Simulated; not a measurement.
# CrClO: parallel and opposed starts

Does CrClO prefer parallel or opposed moments?

Method: PBEsol with U = 2.1 eV on Cr d; plane-wave spin-polarised DFT, collinear, default PAW files, self-consistent single point.

## (1) The starting structure

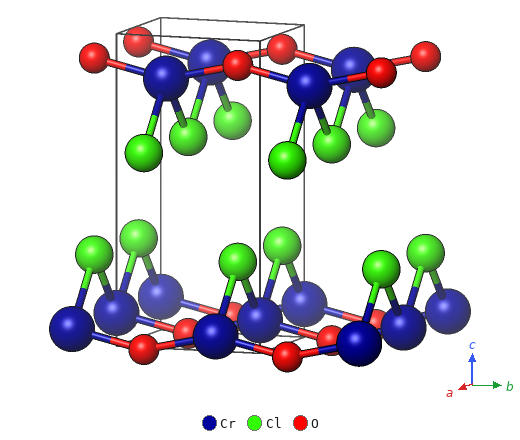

The starting structure, seen slightly off an axis (chromium blue, chlorine green, oxygen red). 2×2×1 cells are drawn. Some periodic images of atoms are drawn too.

## (2) Start 1: ferro ++

A self-consistent run from these starting moments shows which magnetic state they lead to.

All moments start parallel, the simplest order.

File input.yaml:

```yaml
crystal:
  lattice:
    - [3.19007562, 0.0, 0.0]
    - [0.0, 3.86656054, 0.0]
    - [0.0, 0.0, 7.95246044]
  atoms:
    - { symbol: Cr, position: [0.0, 0.0, 0.10604032], spin: 3.0 }
    - { symbol: Cr, position: [0.5, 0.5, 0.89395968], spin: 3.0 }
    - { symbol: Cl, position: [0.0, 0.5, 0.68142194] }
    - { symbol: Cl, position: [0.5, 0.0, 0.31857806] }
    - { symbol: O, position: [0.5, 0.0, 0.9478179] }
    - { symbol: O, position: [0.0, 0.5, 0.0521821] }
magnetization:
  spin_polarized: true
kpoints:
  mp_grid: { grid: [10, 8, 4] }
hamiltonian:
  xc: pbesol
  hubbard:
    sites: [{ species: Cr, l: d, u_eff: 2.1 }]
    projectors: ortho-atomic
scf:
  occupations: { method: fermi_dirac, width: 0.1 }
checkpoint:
  write: ground.run
  compress: false
  write_wavefunctions: false
  write_every: 100000
```

Started as:

```sh
$ dft run input.yaml --threads 4 --pin off --max-ram 8192MiB --backend cpu --events-out ev --progress --plain --runs-dir out
```

Numbers of over 12 decimals in the logs are rounded to 6 here.

What it wrote:

```text
Engine: dft, x86_64-unknown-linux-gnu
Pseudopotentials: kind: paw
Pseudopotential: Cr, paw, valence charge 14, recommended cutoff 420 eV (normal), Cr.paw
Pseudopotential: Cl, paw, valence charge 7, recommended cutoff 420 eV (normal), Cl.paw
Pseudopotential: O, paw, valence charge 6, recommended cutoff 420 eV (normal), O.paw
Functional definition: PBEsol
  exchange = pbesol_x
  correlation = pbesol_c
Crystal: 6 atoms, lattice volume = 98.091 Å³
Basis set: ecut = 420 eV, 1949 PW (Γ)
Bands: 36, of which v1, the nominal top of the filled ones, is band 27 counted from 1 (26 counted from 0)
Symmetry: 8 space group operations
Space group: Pmmn (ITA 59), of the structure as read, at distance tolerance 4.6e-5 Å
Magnetic group: BNS 59.405 (UNI 503), of the structure as read, at distance tolerance 4.6e-5 Å
k-points: 90 of 320
Non-local potential: Cr, projectors of the file, l = 0: 3, l = 1: 2, l = 2: 3, l = 3: 1
Non-local potential: Cl, projectors of the file, l = 0: 2, l = 1: 2, l = 2: 2
Non-local potential: O, projectors of the file, l = 0: 2, l = 1: 2, l = 2: 1
PAW form: soft (Blöchl's): semilocal exchange-correlation on the pseudo side does not see the compensation charge
PAW frozen core: Cr, regenerated for the run's functional, and the local potential with it (the file was generated under x = pbe(κ = 0.804, μ = 0.219515), c = pbe(β = 0.066725))
PAW frozen core: Cl, regenerated for the run's functional, and the local potential with it (the file was generated under x = pbe(κ = 0.804, μ = 0.219515), c = pbe(β = 0.066725))
PAW frozen core: O, regenerated for the run's functional, and the local potential with it (the file was generated under x = pbe(κ = 0.804, μ = 0.219515), c = pbe(β = 0.066725))
PAW one-centre angular grid: Cr, 590 points (default); XC on 64 Gauss nodes
PAW one-centre angular grid: Cl, 110 points (default); XC on 64 Gauss nodes
PAW one-centre angular grid: O, 110 points (default); XC on 64 Gauss nodes
Initial density: superposition of atomic densities (chi_scale 0.1, normalization cell, long waves kept (reshape's long-wave potential 0.72 eV rms))
Starting moments: Σ|m| = 6 μB on 2 of 6 sites
Initial wavefunctions: pseudopotential atomic-orbital guess
Functional: x = pbesol(κ = 0.804, μ = 0.123457), c = pbesol(β = 0.046)
SCF iter   1: F=—  HF=-9945.493718 eV  |F-HF|=—  |Δ(HF+E_count)|=         —  Δρ=7.28e-2 (↑7.28e-2 ↓4.68e-2)  dr2=4.50e1  dr2_m=4.60e-1  M=5.997 μB ∫|m|=7.381 μB  β_m=1.00  ethr=3.10e-3  ⟨swp⟩=6.2  Hψ=26526  notcnv=0
preconditioner: auto → Kerker (q_TF=auto, 2.470 Å⁻¹)  [metal: Δε(μ)=0.011 eV  Ē_g=9.742 eV  σ=0.100 eV  W_gap=0.03  n_scr=22 (ndim 8)  ℏωp=23.1 eV  f_vac=0.118  D(μ)=1.80/eV (n_scr^D=10)]
spin=Collinear: Kerker preconditioning applied to the charge; magnetization (m = ρ↑ − ρ↓) channel mixes plain (no charge-response kernel on spin).
SCF iter   2: F=—  HF=-9943.594076 eV  |F-HF|=—  |Δ(HF+E_count)|=    1.90e0  Δρ=3.09e-2 (↑3.09e-2 ↓2.07e-2)  dr2=6.57e0  dr2_m=1.63e-1  M=6.000 μB ∫|m|=6.868 μB  β_m=0.30  ethr=3.10e-3  ⟨swp⟩=3.5  Hψ=14822  notcnv=0  defer=138
SCF iter   3: F=—  HF=-9943.605414 eV  |F-HF|=—  |Δ(HF+E_count)|=   1.13e-2  Δρ=2.14e-2 (↑2.14e-2 ↓1.40e-2)  dr2=3.72e0  dr2_m=9.36e-2  M=6.000 μB ∫|m|=6.800 μB  β_m=0.30  ethr=3.10e-3  ⟨swp⟩=2.2  Hψ=9867  notcnv=0  defer=175
SCF iter   4: F=—  HF=-9943.411320 eV  |F-HF|=—  |Δ(HF+E_count)|=   1.94e-1  Δρ=1.28e-2 (↑1.28e-2 ↓9.66e-3)  dr2=1.11e0  dr2_m=4.96e-2  M=6.000 μB ∫|m|=6.739 μB  β_m=0.30  ethr=3.10e-3  ⟨swp⟩=2.5  Hψ=10038  notcnv=0  defer=175
SCF iter   5: F=—  HF=-9943.312361 eV  |F-HF|=—  |Δ(HF+E_count)|=   9.90e-2  Δρ=1.10e-2 (↑1.10e-2 ↓9.60e-3)  dr2=2.99e-1  dr2_m=4.45e-2  M=6.000 μB ∫|m|=6.625 μB  β_m=0.30  ethr=2.06e-3  ⟨swp⟩=2.6  Hψ=9804  notcnv=0  defer=176
SCF iter   6: F=—  HF=-9943.366446 eV  |F-HF|=—  |Δ(HF+E_count)|=   5.41e-2  Δρ=7.93e-3 (↑7.02e-3 ↓7.93e-3)  dr2=1.34e-1  dr2_m=2.32e-2  M=6.000 μB ∫|m|=6.599 μB  β_m=0.30  ethr=5.53e-4  ⟨swp⟩=2.0  Hψ=8097  notcnv=0  defer=176
SCF iter   7: F=—  HF=-9943.432388 eV  |F-HF|=—  |Δ(HF+E_count)|=   6.59e-2  Δρ=6.09e-3 (↑3.72e-3 ↓6.09e-3)  dr2=6.66e-2  dr2_m=1.34e-2  M=6.000 μB ∫|m|=6.573 μB  β_m=0.30  ethr=2.49e-4  ⟨swp⟩=2.0  Hψ=11020  notcnv=0  defer=176
SCF iter   8: F=—  HF=-9943.462080 eV  |F-HF|=—  |Δ(HF+E_count)|=   2.97e-2  Δρ=3.98e-3 (↑3.87e-3 ↓3.98e-3)  dr2=1.22e-2  dr2_m=1.12e-2  M=6.000 μB ∫|m|=6.527 μB  β_m=0.30  ethr=1.23e-4  ⟨swp⟩=2.0  Hψ=7149  notcnv=0  defer=176
Mixer restart at iter 8: flushing history
spin-set hold released at iteration 8 (site moments contracting): the magnetisation degrees of freedom join the quasi-Newton model from the next iteration; the mixer history was flushed
SCF iter   9: F=—  HF=-9943.481626 eV  |F-HF|=—  |Δ(HF+E_count)|=   1.95e-2  Δρ=3.12e-3 (↑3.12e-3 ↓3.03e-3)  dr2=7.34e-3  dr2_m=7.08e-3  M=6.000 μB ∫|m|=6.504 μB  β_m=0.65  ethr=2.25e-5  ⟨swp⟩=1.0  Hψ=6460  notcnv=0  defer=176
SCF iter  10: F=—  HF=-9943.511940 eV  |F-HF|=—  |Δ(HF+E_count)|=   3.03e-2  Δρ=1.11e-3 (↑1.11e-3 ↓6.56e-4)  dr2=1.56e-3  dr2_m=5.66e-4  M=6.000 μB ∫|m|=6.418 μB  β_m=0.82  ethr=1.36e-5  ⟨swp⟩=2.2  Hψ=12002  notcnv=0  defer=176
SCF iter  11: F=—  HF=-9943.513441 eV  |F-HF|=—  |Δ(HF+E_count)|=   1.50e-3  Δρ=5.49e-4 (↑5.43e-4 ↓5.49e-4)  dr2=1.45e-3  dr2_m=3.23e-5  M=6.000 μB ∫|m|=6.396 μB  β_m=0.75  ethr=2.89e-6  ⟨swp⟩=2.2  Hψ=9871  notcnv=0  defer=176
SCF iter  12: F=—  HF=-9943.513425 eV  |F-HF|=—  |Δ(HF+E_count)|=   1.56e-5  Δρ=2.64e-4 (↑2.64e-4 ↓1.36e-4)  dr2=4.85e-4  dr2_m=1.08e-5  M=6.000 μB ∫|m|=6.393 μB  β_m=0.87  ethr=2.68e-6  ⟨swp⟩=2.1  Hψ=9657  notcnv=0  defer=176
SCF iter  13: F=—  HF=-9943.513534 eV  |F-HF|=—  |Δ(HF+E_count)|=   1.09e-4  Δρ=2.05e-4 (↑2.05e-4 ↓1.72e-4)  dr2=3.01e-4  dr2_m=1.71e-6  M=6.000 μB ∫|m|=6.391 μB  β_m=0.93  ethr=8.98e-7  ⟨swp⟩=2.2  Hψ=8750  notcnv=0  defer=176
SCF iter  14: F=—  HF=-9943.513535 eV  |F-HF|=—  |Δ(HF+E_count)|=   1.59e-6  Δρ=8.86e-5 (↑7.29e-5 ↓8.86e-5)  dr2=7.87e-5  dr2_m=1.19e-6  M=6.000 μB ∫|m|=6.390 μB  β_m=0.88  ethr=5.57e-7  ⟨swp⟩=2.0  Hψ=8765  notcnv=0  defer=176
SCF iter  15: F=—  HF=-9943.513527 eV  |F-HF|=—  |Δ(HF+E_count)|=   8.32e-6  Δρ=6.30e-5 (↑6.30e-5 ↓4.30e-5)  dr2=1.36e-5  dr2_m=2.61e-7  M=6.000 μB ∫|m|=6.390 μB  β_m=0.92  ethr=1.46e-7  ⟨swp⟩=2.4  Hψ=9171  notcnv=0  defer=176
SCF iter  16: F=—  HF=-9943.513524 eV  |F-HF|=—  |Δ(HF+E_count)|=   2.92e-6  Δρ=1.89e-5 (↑1.89e-5 ↓1.37e-5)  dr2=1.77e-6  dr2_m=1.35e-8  M=6.000 μB ∫|m|=6.391 μB  β_m=0.96  ethr=2.51e-8  ⟨swp⟩=2.5  Hψ=10425  notcnv=0  defer=176
SCF iter  17: F=—  HF=-9943.513524 eV  |F-HF|=—  |Δ(HF+E_count)|=   3.26e-8  Δρ=4.02e-6 (↑3.67e-6 ↓4.02e-6)  dr2=1.22e-7  dr2_m=2.34e-9  M=6.000 μB ∫|m|=6.391 μB  β_m=0.98  ethr=3.29e-9  ⟨swp⟩=1.7  Hψ=7403  notcnv=0  defer=176
SCF iter  18: F=-9943.513524 eV  HF=-9943.513524 eV  |F-HF|=1.40e-9  |Δ(HF+E_count)|=   3.03e-8  Δρ=2.16e-6 (↑2.16e-6 ↓1.32e-6)  dr2=1.46e-8  dr2_m=5.94e-10  M=6.000 μB ∫|m|=6.390 μB  ethr=1.85e-10  ⟨swp⟩=2.0  Hψ=12062  notcnv=0
SCF 1 converged in 18 iterations: F = -9943.513524 eV  dr2 = 1.46e-8
  greatest PAW one-centre occupation: 1.000 electrons in one spin orbital (limit 2), on the Cr atom at site 1 (counted from 0), in its partial waves of l = 0
SCF converged after 18 iterations
Magnetization: 6.0000 μB (30.0000 up, 24.0000 down)
Absolute magnetization: 6.3891 μB (∫|ρ↑−ρ↓|, with the PAW one-centre terms)
Spin contamination: 0.0752 ħ² per cell (⟨S²⟩ above its minimum at these occupations)
Per-site moments (μB) at R_I (Å): [(2.456226, 0.816814), (2.456226, 0.816814), (-0.016890, 0.958645), (-0.016890, 0.958645), (-0.037327, 0.816814), (-0.037327, 0.816814)]
Free energy (F): -9943.513524 eV
Harris-Foulkes:  -9943.513524 eV  (|F-HF|=1.40e-9)
Internal energy: -9943.513356 eV  (E = F + TS)
E sigma→0 (E₀):  -9943.513440 eV
Entropy (-TS):   -0.000168 eV (-0.028 meV/atom)
Fermi energy:    6.835278 eV
--- Per-component energies (eV) ---
  E_band       = -694.723641
  E_kinetic    = 1349.593432
  E_local      = -8280.035412  (includes V_loc(G=0)·N_el)
  E_nonlocal   = 319.103263
  E_hartree    = 3621.792948
  E_xc         = -631.091151
  E_vxc        = -779.816871  (∫ρ·V_xc dr)
  E_hubbard    = 2.362424  (on-site DFT+U / exact-exchange correction)
  E_vhub       = -4.586920  (the Hubbard potential's part of the band-sum identity)
  E_paw        = -3923.847279  (= ΣΔE_a)
  E_vpaw       = -542.571341  (= ΣTr[D̂ρ^β])
  E_aug_tail   = 0.005815  (compensation charges beyond the density's cutoff)
  E_ewald      = -2401.944835
  E_core_change = 0.547439  (= ΣΔE_core)
  E_smearing   = -0.000168  (= −TS)
  E_closure    = -0.000000  (closes the sum)
  Σ components = -9943.513524   (vs F -9943.513524, Δ=0.00e0)
Occupation matrices written to <dir>
```

Elapsed: 10 s, on 4 threads of Intel Xeon Platinum 8488C (Sapphire Rapids), shared host; peak memory 0.84 GiB.

The column dr2 measures how far the density is from self-consistency, as an energy; F and HF (Harris–Foulkes) agree once it is small.

Site moment by atom:

```csv
atom,site moment (μB)
Cr1,2.46
Cr2,2.46
Cl3,-0.02
Cl4,-0.02
O5,-0.04
O6,-0.04
```

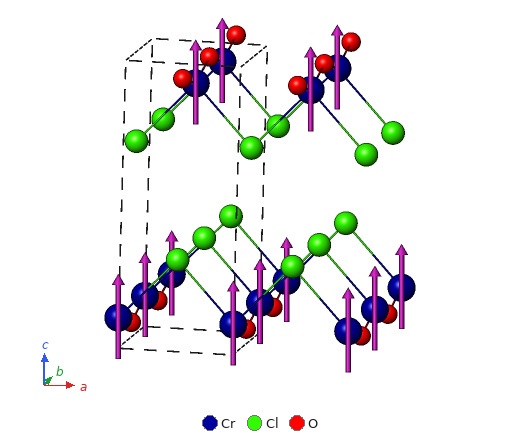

Site moment as arrows, the longest 2.46 μB. Up and down stand for the sign. Arrows give size and sign along the axis of quantisation, drawn up and down the page. 2×2×1 cells are drawn. Some periodic images of atoms are drawn too.

The run ends ferromagnetic, with moments up to 2.46 μB.

## (3) Start 2: antiferro +−

Now an order with opposed moments, at the same cutoff and smearing.

To compare like with like, the orbital state of the lowest run so far is carried over.

File input.yaml:

```yaml
crystal:
  lattice:
    - [3.19007562, 0.0, 0.0]
    - [0.0, 3.86656054, 0.0]
    - [0.0, 0.0, 7.95246044]
  atoms:
    - { symbol: Cr, position: [0.0, 0.0, 0.10604032], spin: 3.0 }
    - { symbol: Cr, position: [0.5, 0.5, 0.89395968], spin: -3.0 }
    - { symbol: Cl, position: [0.0, 0.5, 0.68142194] }
    - { symbol: Cl, position: [0.5, 0.0, 0.31857806] }
    - { symbol: O, position: [0.5, 0.0, 0.9478179] }
    - { symbol: O, position: [0.0, 0.5, 0.0521821] }
magnetization:
  spin_polarized: true
kpoints:
  mp_grid: { grid: [10, 8, 4] }
hamiltonian:
  xc: pbesol
  hubbard:
    occupation_matrices:
      a0_more:
        matrix:
          - [0.8574, 0.0, 0.0, -0.2529, 0.0]
          - [0.0, 0.3838, 0.0, 0.0, 0.0]
          - [0.0, 0.0, 0.9764, 0.0, 0.0]
          - [-0.2529, 0.0, 0.0, 0.4876, 0.0]
          - [0.0, 0.0, 0.0, 0.0, 0.9854]
      a0_less:
        matrix:
          - [0.1131, 0.0, 0.0, 0.0545, 0.0]
          - [0.0, 0.2453, 0.0, 0.0, 0.0]
          - [0.0, 0.0, 0.0934, 0.0, 0.0]
          - [0.0545, 0.0, 0.0, 0.2026, 0.0]
          - [0.0, 0.0, 0.0, 0.0, 0.0891]
      a1_more:
        matrix:
          - [0.8574, 0.0, 0.0, -0.2529, 0.0]
          - [0.0, 0.3838, 0.0, 0.0, 0.0]
          - [0.0, 0.0, 0.9764, 0.0, 0.0]
          - [-0.2529, 0.0, 0.0, 0.4876, 0.0]
          - [0.0, 0.0, 0.0, 0.0, 0.9854]
      a1_less:
        matrix:
          - [0.1131, 0.0, 0.0, 0.0545, 0.0]
          - [0.0, 0.2453, 0.0, 0.0, 0.0]
          - [0.0, 0.0, 0.0934, 0.0, 0.0]
          - [0.0545, 0.0, 0.0, 0.2026, 0.0]
          - [0.0, 0.0, 0.0, 0.0, 0.0891]
    sites:
      - { site: 0, l: d, u_eff: 2.1, starting_ns: [{ spin: up, occupation_matrix: a0_more }, { spin: down, occupation_matrix: a0_less }] }
      - { site: 1, l: d, u_eff: 2.1, starting_ns: [{ spin: up, occupation_matrix: a1_less }, { spin: down, occupation_matrix: a1_more }] }
    projectors: ortho-atomic
scf:
  occupations: { method: fermi_dirac, width: 0.1 }
  lower_state_search: "off"
checkpoint:
  write: ground.run
  compress: false
  write_wavefunctions: false
  write_every: 100000
```

What it wrote:

```text
[...]
Crystal: 6 atoms, lattice volume = 98.091 Å³
Basis set: ecut = 420 eV, 1949 PW (Γ)
Bands: 36, of which v1, the nominal top of the filled ones, is band 27 counted from 1 (26 counted from 0)
Symmetry: 4 space group operations
[...]
k-points: 90 of 320 (time reversal used)
[...]
Starting moments: Σ|m| = 6 μB on 2 of 6 sites
Starting magnetic order: antiferromagnet; an inversion exchanges its spin sublattices: spin-degenerate at every k-point
[...]
SCF iter   1: F=—  HF=-9945.566441 eV  |F-HF|=—  |Δ(HF+E_count)|=         —  Δρ=5.05e-2 (↑5.05e-2 ↓5.05e-2)  dr2=3.05e1  dr2_m=3.91e-1  M=0.000 μB ∫|m|=6.687 μB  β_m=1.00  ethr=3.10e-3  ⟨swp⟩=6.3  Hψ=27416  notcnv=0
[...]
SCF iter   2: F=—  HF=-9944.419662 eV  |F-HF|=—  |Δ(HF+E_count)|=    1.15e0  Δρ=2.36e-2 (↑2.36e-2 ↓2.36e-2)  dr2=6.92e0  dr2_m=6.52e-2  M=0.000 μB ∫|m|=6.547 μB  β_m=0.30  ethr=3.10e-3  ⟨swp⟩=3.2  Hψ=14361  notcnv=0
[...]
spin=Collinear: Resta preconditioning applied to the charge; magnetization (m = ρ↑ − ρ↓) channel mixes plain (no charge-response kernel on spin).
SCF iter   3: F=—  HF=-9943.833731 eV  |F-HF|=—  |Δ(HF+E_count)|=   5.86e-1  Δρ=1.45e-2 (↑1.45e-2 ↓1.45e-2)  dr2=2.68e0  dr2_m=3.33e-2  M=0.000 μB ∫|m|=6.515 μB  β_m=0.30  ethr=3.10e-3  ⟨swp⟩=3.3  Hψ=11255  notcnv=0
[...]
SCF iter  15: F=-9943.479414 eV  HF=-9943.479414 eV  |F-HF|=4.47e-9  |Δ(HF+E_count)|=   3.71e-8  Δρ=1.79e-6 (↑1.79e-6 ↓1.55e-6)  dr2=1.19e-8  dr2_m=2.38e-10  M=-0.000 μB ∫|m|=6.338 μB  ethr=1.25e-10  ⟨swp⟩=1.0  Hψ=16437  notcnv=0
SCF 1 converged in 15 iterations: F = -9943.479414 eV  dr2 = 1.19e-8
[...]
SCF converged after 15 iterations
an eigenvalue changed by more than its tolerance at an iteration that met the thresholds in force, so the SCF went on 1 time: the last check found none over its tolerance
Magnetization: -0.0000 μB (27.0000 up, 27.0000 down)
Absolute magnetization: 6.3449 μB (∫|ρ↑−ρ↓|, with the PAW one-centre terms)
[...]
Per-site moments (μB) at R_I (Å): [(2.421653, 0.816814), (-2.421662, 0.816814), (0.018642, 0.958645), (-0.018640, 0.958645), (-0.014358, 0.816814), (0.014353, 0.816814)]
Free energy (F): -9943.479414 eV
[...]
Internal energy: -9943.479368 eV  (E = F + TS)
E sigma→0 (E₀):  -9943.479391 eV
Entropy (-TS):   -0.000046 eV (-0.008 meV/atom)
Fermi energy:    6.829584 eV
[...]
--- Specified on-site occupations, and those of the state reported ---
  electrons in the specified blocks: 8.8682 specified, 8.8696 found
  site 0 (l=d) ↑: largest change of an orbital's occupation 0.0210; electrons 3.6906 specified, 3.6702 found; spectral distance 0.0210
  site 1 (l=d) ↓: largest change of an orbital's occupation 0.0210; electrons 3.6906 specified, 3.6702 found; spectral distance 0.0210
[...]
Occupation matrices written to <dir>
```

It took 15 s on 4 threads; peak memory 0.85 GiB; 56 s of CPU time.

Site moment by atom:

| atom | site moment (μB) |
| --- | --- |
| Cr1 | 2.42 |
| Cr2 | -2.42 |
| Cl3 | 0.02 |
| Cl4 | -0.02 |
| O5 | -0.01 |
| O6 | 0.01 |

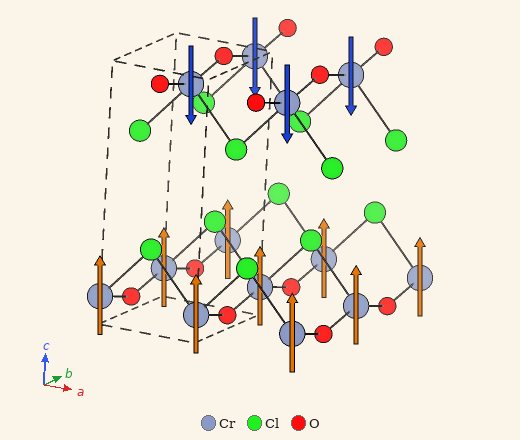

Site moment as arrows, the longest 2.42 μB. Up and down stand for the sign. Arrows give size and sign along the axis of quantisation, drawn up and down the page. The two directions have two colours. 2×2×1 cells are drawn. Some periodic images of atoms are drawn too.

The run ends antiferromagnetic, with moments up to 2.42 μB, 5.68 meV an atom above the first run in free energy.

(Continued in part 2 of 2.)

[Logs and program files are shortened in this print: banners, set-up blocks, solver, clock and traceback lines can be left out without a mark of their own.]

[Logs are printed without paths, hosts, clocks, repeated set-up lines and the standing remarks that a program may print on its own settings, such as how far it seeks lower states.]

[Hosts, paths, dates, database ids (printed as entryN), source tags and the programs' standing remarks are cut or masked in the printed files.]

[Where a cell is said to come from a database of computed structures, the database is the Materials Project.]
